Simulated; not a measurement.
# Charge state +1 of C_i (6-fold void) in C (Fd-3m)

Aim: the structure, spin and electronic states of C_i (6-fold void) in C (Fd-3m) with charge +1. The model is a cell of 128 host atoms with 1 C put in.

Method: plane-wave PAW DFT, PBEsol; relaxation and single points of a defect supercell at fixed charge in a uniform background.

## Step 1: Starting point

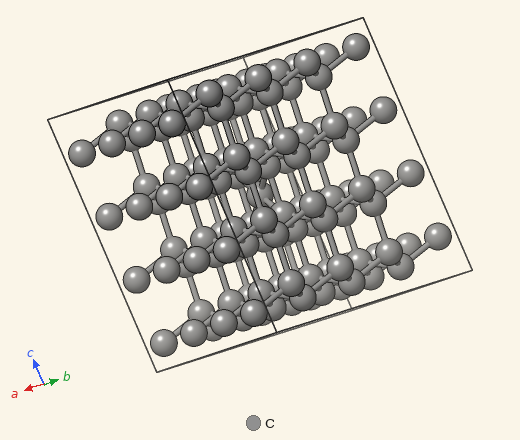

The starting structure, seen slightly off an axis (carbon grey).

The cell holds 129 atoms: 129 C. Cell: a = 10.052 Å, b = 10.052 Å, c = 10.052 Å, α = 60.0°, β = 60.0°, γ = 60.0°. It derives from C (space group Fd-3m). Nearest the centre at fractional (0.531, 0.156, 0.656): C129 at 0.00 Å, C72 at 1.47 Å, C71 at 1.47 Å, C77 at 1.47 Å, C79 at 1.47 Å, C78 at 1.47 Å, C70 at 1.47 Å, C46 at 2.31 Å. The cell carries charge +1.

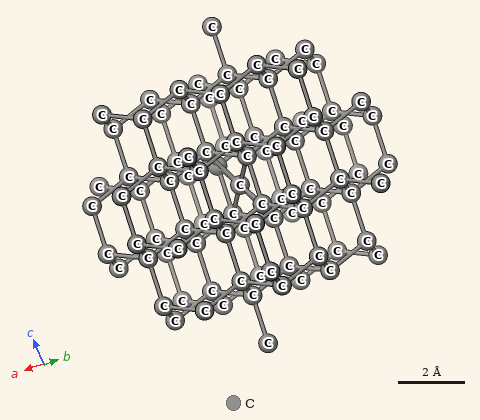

The atoms within 5 Å of the centre.

Screening for the image-charge correction: ε∞ = 5.87, ε0 = 5.87, from a response run on this crystal (DFPT, PBEsol) at that run's own cell.

The cell's shortest repeat is 10.1 Å.

The total moment is held at 1 μB.

## Step 2: Geometry, PBEsol

Random displacements of about 0.05 Å break the site symmetry at the start, so that the relaxation can reach a distorted minimum if there is one. Forces are taken at one point at (¼, ¼, ¼). The cell holds 1 electron fewer than the neutral one, with a uniform background that keeps it neutral on the whole. The electron count is odd, so at least one spin is unpaired; this run locks the moment at 1 μB.

The input, qp1_M1.relax/input.yaml:

```yaml
crystal:
  lattice:
    - [0.0, 1.77688093, 1.77688093]
    - [1.77688093, 0.0, 1.77688093]
    - [1.77688093, 1.77688093, 0.0]
  atoms:
    - { symbol: C, position: [0.0, 0.0, 0.0] }
    - { symbol: C, position: [0.25, 0.25, 0.25] }
  supercell: [4, 4, 4]
  defects:
    - { interstitial: { symbol: C, position: [0.53125, 0.15625, 0.65625] } }
total_charge: 1
basis:
  ecutwfc: 420
  xc_grid: 2
hamiltonian:
  xc: pbesol
  pseudopotentials: { kind: paw, paw: { folder: soft_1 }, xc_functional: pbe }
kpoints:
  mp_grid: { grid: [1, 1, 1], shift: [0.25, 0.25, 0.25] }
magnetization:
  spin_polarized: true
  initial_magnetization: 1
  spin_locking: { lock_magnetization: hard }
scf:
  occupations: { method: fixed }
  max_iter: 60
output:
  forces: true
  charged_corrections: { epsilon: 5.87, static_epsilon: 5.87 }
relax:
  f_tol: 0.02
  max_steps: 80
  random_displacement: { amplitude: 0.05, seed: 7007 }
checkpoint:
  write: "../qp1_M1.relax.run"
  compress: false
  write_wavefunctions: true
  write_every: 100000
```

Started as:

```sh
$ dft run input.yaml --threads 4 --pin off --max-ram 15073MiB --backend cpu --events-out ev --progress --plain --runs-dir out
```

Numbers of over 12 decimals in the logs are rounded to 6 here.

What it wrote:

```text
[... repeated set-up lines and file paths are left out, and long positions are rounded to six places ...]
Engine: dft, aarch64-unknown-linux-gnu
Pseudopotentials: kind: paw
Pseudopotential: C, paw, valence charge 4, recommended cutoff 420 eV (normal), soft_1/C.paw
Functional definition: PBEsol
  exchange = pbesol_x
  correlation = pbesol_c
Crystal: 129 atoms, lattice volume = 718.100 Å³
Basis set: ecut = 420 eV, 14163 PW (Γ), exchange–correlation on 144×144×144 points (8 copies of the dense FFT grid, shifted against one another)
Bands: 387, of which v1, the nominal top of the filled ones, is band 258 counted from 1 (257 counted from 0)
Symmetry: 1 space group operations
k-points: 1
Non-local potential: C, projectors of the file, l = 0: 2, l = 1: 2, l = 2: 1
PAW form: soft (Blöchl's): semilocal exchange-correlation on the pseudo side does not see the compensation charge
PAW frozen core: C, regenerated for the run's functional, and the local potential with it (the file was generated under x = pbe(κ = 0.804, μ = 0.219515), c = pbe(β = 0.066725))
PAW one-centre angular grid: C, 110 points (default); XC on 64 Gauss nodes
Initial density: superposition of atomic densities (chi_scale 0.1, normalization cell)
Starting moments: Σ|m| = 1 μB on 129 of 129 sites
Initial wavefunctions: pseudopotential atomic-orbital guess
Functional: x = pbesol(κ = 0.804, μ = 0.123457), c = pbesol(β = 0.046)
SCF iter   1: F=—  HF=-31844.520658 eV  |F-HF|=—  |Δ(HF+E_count)|=         —  Δρ=7.05e-2 (↑7.05e-2 ↓7.05e-2)  dr2=1.01e2  dr2_m=9.11e-2  M=1.000 μB ∫|m|=1.002 μB  β_m=0.30  ethr=3.10e-3  ⟨swp⟩=5.0  Hψ=2616  notcnv=0  defer=254
preconditioner: auto → Resta (q_TF=auto, 2.581 Å⁻¹)  ε∞=4.3  [insulator: Δε(μ)=0.815 eV  Ē_g=17.265 eV  n_scr=180 (ndim 8)  ℏωp=31.4 eV  f_vac=0.000  ε∞_Penn≈4.3]
spin=Collinear: Resta preconditioning applied to the charge; magnetization (m = ρ↑ − ρ↓) channel mixes plain (no charge-response kernel on spin).
SCF iter   2: F=—  HF=-31826.208327 eV  |F-HF|=—  |Δ(HF+E_count)|=    1.83e1  Δρ=5.11e-2 (↑5.11e-2 ↓5.11e-2)  dr2=5.35e1  dr2_m=4.61e-2  M=1.000 μB ∫|m|=1.007 μB  β_m=0.65  ethr=3.10e-3  ⟨swp⟩=3.0  Hψ=1310  notcnv=0  defer=254
SCF iter   3: F=—  HF=-31805.402935 eV  |F-HF|=—  |Δ(HF+E_count)|=    2.08e1  Δρ=3.79e-3 (↑3.79e-3 ↓3.79e-3)  dr2=1.84e-1  dr2_m=1.62e-4  M=1.000 μB ∫|m|=1.062 μB  β_m=0.77  ethr=3.10e-3  ⟨swp⟩=3.0  Hψ=1060  notcnv=0  defer=255
SCF iter   4: F=—  HF=-31805.540469 eV  |F-HF|=—  |Δ(HF+E_count)|=   1.38e-1  Δρ=1.20e-3 (↑1.20e-3 ↓1.18e-3)  dr2=2.27e-2  dr2_m=9.83e-5  M=1.000 μB ∫|m|=1.070 μB  β_m=0.86  ethr=3.58e-5  ⟨swp⟩=3.0  Hψ=1308  notcnv=0  defer=255
SCF iter   5: F=—  HF=-31805.554668 eV  |F-HF|=—  |Δ(HF+E_count)|=   1.42e-2  Δρ=2.73e-4 (↑2.73e-4 ↓2.08e-4)  dr2=2.20e-3  dr2_m=3.88e-5  M=1.000 μB ∫|m|=1.073 μB  β_m=0.79  ethr=4.41e-6  ⟨swp⟩=3.0  Hψ=1051  notcnv=0  defer=255
SCF iter   6: F=—  HF=-31805.553897 eV  |F-HF|=—  |Δ(HF+E_count)|=   7.71e-4  Δρ=5.58e-5 (↑5.58e-5 ↓5.26e-5)  dr2=5.09e-5  dr2_m=4.68e-7  M=1.000 μB ∫|m|=1.073 μB  β_m=0.83  ethr=4.28e-7  ⟨swp⟩=2.0  Hψ=907  notcnv=0  defer=255
SCF iter   7: F=—  HF=-31805.553930 eV  |F-HF|=—  |Δ(HF+E_count)|=   3.31e-5  Δρ=1.86e-5 (↑1.86e-5 ↓1.66e-5)  dr2=6.01e-6  dr2_m=5.92e-8  M=1.000 μB ∫|m|=1.073 μB  β_m=0.80  ethr=1.94e-9  ⟨swp⟩=4.0  Hψ=2035  notcnv=0
SCF iter   8: F=-31805.553932 eV  HF=-31805.553932 eV  |F-HF|=8.81e-9  |Δ(HF+E_count)|=   1.66e-6  Δρ=2.44e-6 (↑2.32e-6 ↓2.44e-6)  dr2=1.22e-7  dr2_m=1.74e-9  M=1.000 μB ∫|m|=1.073 μB  ethr=1.17e-9  ⟨swp⟩=3.0  Hψ=1549  notcnv=0
SCF 1 converged in 8 iterations: F = -31805.553932 eV  dr2 = 1.22e-7
  greatest PAW one-centre occupation: 0.762 electrons in one spin orbital (limit 2), on the C atom at site 128 (counted from 0), in its partial waves of l = 0
relax step   1: F+E_penalty+E_count = -31805.55393212 eV  Δ(F+E_penalty+E_count) = +0.000e0 eV  max|allowed force component| = 7.916e0 eV/Å  Δτ_max = 0.0000 Å  (8 SCF iters, dr2 threshold 1.00e-5 eV, accepted)
[... the SCF cycles and remarks between the steps are left out from here to the last step ...]
relax step   2: F+E_penalty+E_count = -31812.57568599 eV  Δ(F+E_penalty+E_count) = -7.022e0 eV  max|allowed force component| = 4.339e0 eV/Å  Δτ_max = 0.0787 Å  (5 SCF iters, dr2 threshold 1.00e-4 eV, accepted)
relax step   3: F+E_penalty+E_count = -31815.25454553 eV  Δ(F+E_penalty+E_count) = -2.679e0 eV  max|allowed force component| = 5.259e0 eV/Å  Δτ_max = 0.2000 Å  (7 SCF iters, dr2 threshold 1.00e-4 eV, accepted)
relax step   4: F+E_penalty+E_count = -31816.13059632 eV  Δ(F+E_penalty+E_count) = -8.761e-1 eV  max|allowed force component| = 5.895e0 eV/Å  Δτ_max = 0.2000 Å  (7 SCF iters, dr2 threshold 1.00e-4 eV, accepted)
relax step   5: F+E_penalty+E_count = -31817.47060561 eV  Δ(F+E_penalty+E_count) = -1.340e0 eV  max|allowed force component| = 4.102e0 eV/Å  Δτ_max = 0.2000 Å  (7 SCF iters, dr2 threshold 1.00e-4 eV, accepted)
relax step   6: F+E_penalty+E_count = -31818.99256797 eV  Δ(F+E_penalty+E_count) = -1.522e0 eV  max|allowed force component| = 1.597e0 eV/Å  Δτ_max = 0.2000 Å  (12 SCF iters, dr2 threshold 1.00e-4 eV, accepted)
relax step   7: F+E_penalty+E_count = -31819.31577985 eV  Δ(F+E_penalty+E_count) = -3.232e-1 eV  max|allowed force component| = 6.039e-1 eV/Å  Δτ_max = 0.1058 Å  (8 SCF iters, dr2 threshold 1.00e-4 eV, accepted)
relax step   8: F+E_penalty+E_count = -31819.00641491 eV  Δ(F+E_penalty+E_count) = +3.094e-1 eV  max|allowed force component| = 1.476e0 eV/Å  Δτ_max = 0.1210 Å  (8 SCF iters, dr2 threshold 5.22e-5 eV, rejected (line search))
relax step   9: F+E_penalty+E_count = -31819.34886447 eV  Δ(F+E_penalty+E_count) = -3.308e-2 eV  max|allowed force component| = 3.953e-1 eV/Å  Δτ_max = 0.0316 Å  (10 SCF iters, accepted)
relax step  10: F+E_penalty+E_count = -31819.34629531 eV  Δ(F+E_penalty+E_count) = +2.569e-3 eV  max|allowed force component| = 2.538e-1 eV/Å  Δτ_max = 0.0136 Å  (6 SCF iters, dr2 threshold 2.23e-5 eV, rejected (line search))
relax step  11: F+E_penalty+E_count = -31819.35380537 eV  Δ(F+E_penalty+E_count) = -4.941e-3 eV  max|allowed force component| = 6.430e-2 eV/Å  Δτ_max = 0.0068 Å  (8 SCF iters, accepted)
relax step  12: F+E_penalty+E_count = -31819.35455214 eV  Δ(F+E_penalty+E_count) = -7.468e-4 eV  max|allowed force component| = 2.884e-2 eV/Å  Δτ_max = 0.0025 Å  (8 SCF iters, accepted)
relax step  13: F+E_penalty+E_count = -31819.35466341 eV  Δ(F+E_penalty+E_count) = -1.113e-4 eV  max|allowed force component| = 2.367e-2 eV/Å  Δτ_max = 0.0006 Å  (7 SCF iters, accepted)
SCF iter   1: F=—  HF=-31819.354686 eV  |F-HF|=—  |Δ(HF+E_count)|=         —  Δρ=2.49e-5 (↑2.49e-5 ↓2.23e-5)  dr2=9.23e-6  dr2_m=4.36e-7  M=1.000 μB ∫|m|=1.093 μB  β_m=0.30  ethr=1.07e-8  ⟨swp⟩=4.5  Hψ=1458  notcnv=0  defer=242
SCF iter   2: F=—  HF=-31819.354684 eV  |F-HF|=—  |Δ(HF+E_count)|=   1.48e-6  Δρ=1.61e-5 (↑1.61e-5 ↓1.51e-5)  dr2=3.53e-6  dr2_m=1.93e-7  M=1.000 μB ∫|m|=1.093 μB  β_m=0.55  ethr=1.79e-9  ⟨swp⟩=1.5  Hψ=791  notcnv=0  defer=242
SCF iter   3: F=—  HF=-31819.354683 eV  |F-HF|=—  |Δ(HF+E_count)|=   8.51e-7  Δρ=6.53e-6 (↑6.53e-6 ↓2.84e-6)  dr2=4.07e-7  dr2_m=6.49e-8  M=1.000 μB ∫|m|=1.093 μB  β_m=0.51  ethr=6.85e-10  ⟨swp⟩=2.5  Hψ=1048  notcnv=0  defer=242
iter 4 did not close the SCF: its close was put off for a magnetic moment that had not settled (scf_convergence_deferred on its scf_iter line)
SCF iter   4: F=-31819.354683 eV  HF=-31819.354683 eV  |F-HF|=2.23e-9  |Δ(HF+E_count)|=   3.46e-8  Δρ=1.32e-6 (↑1.01e-6 ↓1.32e-6)  dr2=1.53e-8  dr2_m=2.71e-9  M=1.000 μB ∫|m|=1.093 μB  β_m=0.56  ethr=1.94e-11  ⟨swp⟩=4.0  Hψ=1840  notcnv=0
iter 5 did not close the SCF: its close was put off for a magnetic moment that had not settled (scf_convergence_deferred on its scf_iter line)
SCF iter   5: F=-31819.354683 eV  HF=-31819.354683 eV  |F-HF|=3.42e-10  |Δ(HF+E_count)|=   3.43e-9  Δρ=7.32e-7 (↑7.32e-7 ↓4.46e-7)  dr2=3.12e-9  dr2_m=1.52e-9  M=1.000 μB ∫|m|=1.093 μB  β_m=0.73  ethr=2.98e-12  ⟨swp⟩=1.0  Hψ=1830  notcnv=0
SCF iter   6: F=-31819.354683 eV  HF=-31819.354683 eV  |F-HF|=5.75e-10  |Δ(HF+E_count)|=   1.26e-9  Δρ=4.29e-7 (↑4.29e-7 ↓9.97e-8)  dr2=1.16e-9  dr2_m=4.06e-10  M=1.000 μB ∫|m|=1.093 μB  ethr=1.00e-12  ⟨swp⟩=1.0  Hψ=1830  notcnv=0
SCF 14 converged in 6 iterations: F = -31819.354683 eV  dr2 = 1.16e-9
relax step  14: F+E_penalty+E_count = -31819.35468328 eV  Δ(F+E_penalty+E_count) = -1.988e-5 eV  max|allowed force component| = 1.666e-2 eV/Å  Δτ_max = 0.0005 Å  (6 SCF iters, accepted)
NSCF: frozen V_eff on 1 k-points
the band table was solved once a step of the walk had ended and its energy, with any forces and stress, was formed, with the checks that follow a solve (3720 applications of the Hamiltonian). They found nothing against the state; [...]
SCF converged after 6 iterations
Stability checked in part: among states of this total moment the steps that led to this state did not find it unstable. No probe was made; neither looks for a lower state of another moment (fixed_total_moment; see scf.lower_state_search)
Magnetization: 1.0000 μB (258.0000 up, 257.0000 down)
Absolute magnetization: 1.0978 μB (∫|ρ↑−ρ↓|, with the PAW one-centre terms)
Spin contamination: 0.0086 ħ² per cell (⟨S²⟩ above its minimum at these occupations)
Per-site moments (μB) at R_I (Å): [(6.920646182655168e-5, 0.633723), (-7.911095417278833e-5, 0.633160), (0.000204689, 0.633160), [... 126 left out ...]
Free energy (F): -31819.354683 eV
Harris-Foulkes:  -31819.354683 eV  (|F-HF|=5.75e-10)
Internal energy: -31819.354683 eV  (E = F + TS)
E sigma→0 (E₀):  -31819.354683 eV
Fermi energy:    14.048649 (↑ 14.048649, ↓ 13.447127) eV
--- Per-component energies (eV) ---
  E_band       = 2337.549547
  E_kinetic    = 11642.245473
  E_local      = -7055.349717  (includes V_loc(G=0)·N_el)
  E_nonlocal   = 2968.634209
  E_hartree    = 1688.510541
  E_xc         = -6120.296032
  E_vxc        = -7582.249023  (∫ρ·V_xc dr)
  E_paw        = -12398.536511  (= ΣΔE_a)
  E_vpaw       = -1012.755104  (= ΣTr[D̂ρ^β])
  E_aug_tail   = 0.002618  (compensation charges beyond the density's cutoff)
  E_ewald      = -22547.287227
  E_core_change = 2.721963  (= ΣΔE_core)
  E_smearing   = -0.000000  (= −TS)
  E_closure    = 0.000000  (closes the sum)
  E_deformation_potential = 21.978648  (in the stress; not in F)
  Σ components = -31819.354683   (vs F -31819.354683, Δ=0.00e0)
--- Forces (eV/Å), atoms counted from 1 ---
  atom   1  C     -0.00037728    -0.00034168    -0.00005374
  atom   2  C     -0.00008868    -0.00057301    -0.00047183
  [... 37 atoms left out ...]
  atom  40  C     -0.00041581    -0.00014167    -0.00113919
  [... 5 atoms left out ...]
  atom  46  C     -0.00030164    -0.00059516     0.00074939
  atom  47  C      0.00051886     0.00120327     0.00135181
  [... 22 atoms left out ...]
  atom  70  C     -0.00047599     0.00018058     0.00056379
  atom  71  C      0.00075539    -0.00147424    -0.00065761
  atom  72  C      0.00030154     0.00291430     0.00390303
  [... 4 atoms left out ...]
  atom  77  C      0.00144036    -0.00110912    -0.00055505
  atom  78  C      0.00325361     0.00038263     0.00237644
  atom  79  C     -0.00201576    -0.01666423    -0.00098187
  [... 49 atoms left out ...]
  atom 129  C     -0.00241825     0.01175906    -0.00387363
  max |Σ_I F_I| component: 2.60e-5 eV/Å
--- Charged-cell corrections in eV (Makov–Payne, q = +1.000 e, ε = 5.870) ---
  F (periodic)     = -31819.354683  (uncorrected; the corrections below are reported, never added to it)
  E_corr1          = +0.395605  (monopole, q²α_M/2εL)
  F Makov-Payne    = -31818.959078  (F + E_corr1; no measured alignment; for a localised charge, not one spread in a band: unchecked)
  no potential alignment in this run, which stands beside a crystal: run the host's input off dft write-host-input, and read the two finished runs by dft place-levels (neither reads a slab, a wire or a sheet, whose cell leaves a vacuum)
--- Band table (eV) ---
  k-point 0 ↑: bands = ["-8.2271", "-7.3789", "-6.8964", "-6.6625", [... 379 left out ...] "24.5514", "24.5770", "24.5992", "24.6243"]
  k-point 0 ↓: bands = ["-8.1470", "-7.3030", "-6.8387", "-6.6406", [... 379 left out ...] "24.5619", "24.5867", "24.6150", "24.6311"]
--- Relaxed structure (14 steps of the walk, 12 accepted, 0 SCFs on fresh bases) ---
  F+E_penalty+E_count = -31819.35468328 eV   max|allowed force component| = 1.666e-2 eV/Å
  atoms:
    - { symbol: C, position: [0.000123, -0.000161, -0.001504] }
    - { symbol: C, position: [0.063220, 0.061848, 0.061035] }
    [... 37 atoms left out ...]
    - { symbol: C, position: [0.314377, 0.060540, 0.811871] }
    [... 5 atoms left out ...]
    - { symbol: C, position: [0.315679, 0.311303, 0.562395] }
    - { symbol: C, position: [0.252461, 0.249043, 0.751161] }
    [... 22 atoms left out ...]
    - { symbol: C, position: [0.565337, 0.057358, 0.557673] }
    - { symbol: C, position: [0.502392, -0.011323, 0.745880] }
    - { symbol: C, position: [0.573203, 0.040413, 0.804940] }
    [... 4 atoms left out ...]
    - { symbol: C, position: [0.503807, 0.245697, 0.491686] }
    - { symbol: C, position: [0.581707, 0.305501, 0.540311] }
    - { symbol: C, position: [0.454872, 0.294598, 0.794081] }
    [... 49 atoms left out ...]
    - { symbol: C, position: [0.545897, 0.204022, 0.703563] }
```

Wall time 8.1 min (4 threads of Arm Neoverse V1, shared host); peak memory 3.3 GiB; 32 min of CPU time.

Relaxation path:

```
step  energy less that of the first step (eV)  largest force component (eV/Å)
   1                                   0.0000                          7.9158
   2                                  -7.0218                          4.3385
   3                                  -9.7006                          5.2593
   4                                 -10.5767                          5.8945
   5                                 -11.9167                          4.1024
   6                                 -13.4386                          1.5968
   7                                 -13.7618                          0.6039
   8                                 -13.4525                          1.4763
   9                                 -13.7949                          0.3953
  10                                 -13.7924                          0.2538
  11                                 -13.7999                          0.0643
  12                                 -13.8006                          0.0288
  13                                 -13.8007                          0.0237
  14                                 -13.8008                          0.0167
```

Relaxation steps 8, 10 were tried and not accepted.

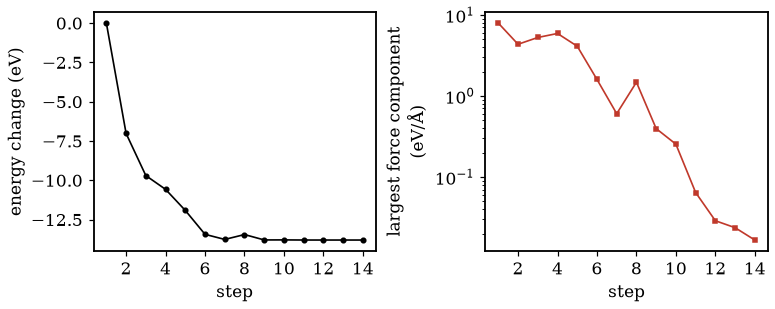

Energy and largest force along the relaxation.

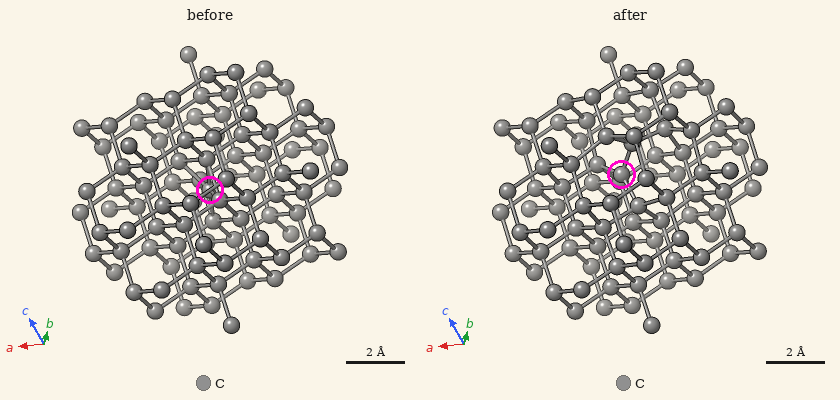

Before and after: the atoms that start within 5 Å of the centre. C129, which moves most, is ringed if it is among them.

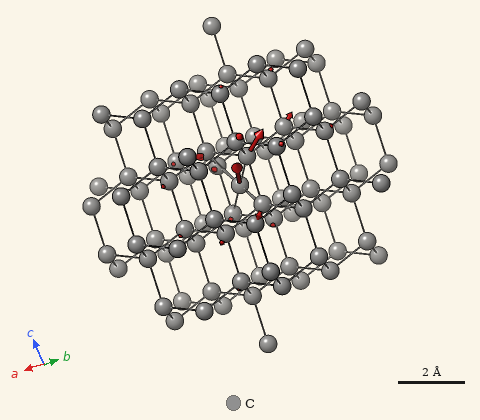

Displacements in the relaxation from the typed sites near the centre, exaggerated, the mean shift taken out; the longest in the cell stands for 0.92 Å.

The atoms that moved most (Å, from the sites as typed, ahead of the random displacement, the mean shift of all atoms taken out):

```
atom      dx      dy      dz  length
C129   0.678   0.440   0.441   0.920
 C79   0.632  -0.008  -0.007   0.632
 C72  -0.209   0.022  -0.084   0.226
 C78  -0.205  -0.022   0.084   0.223
 C48   0.190  -0.029  -0.087   0.211
 C80   0.181   0.016   0.082   0.200
 C71  -0.108  -0.013  -0.067   0.127
C109  -0.110   0.005   0.060   0.125
```

The largest force component ends at 0.0167 eV/Å, within the tolerance of 0.02 eV/Å. The energy fell by 13.80 eV, counted from the randomly displaced start.

Neighbours of C129 at the end:

```
atom  distance (Å)
 C79         1.287
 C78         1.402
 C72         1.404
 C77         2.173
C103         2.177
 C80         2.179
 C48         2.187
 C71         2.213
C109         2.215
```

Among the bonds that opened: C79–C72 1.54 to 2.18 Å; C79–C78 1.54 to 2.18 Å.

[end of part 1 of 2]

[Logs are printed without paths, hosts, clocks, repeated set-up lines and the standing remarks that a program may print on its own settings, such as how far it seeks lower states.]

[Hosts, paths, dates, database ids (printed as entryN), source tags and the programs' standing remarks are cut or masked in the printed files.]

[A defect's name tells the site on which it was built; relaxed atoms can leave that site.]

[For some hosts the program warned that the k-mesh of the response run may be too coarse for force constants and the static dielectric constant; such warnings are not shown here.]
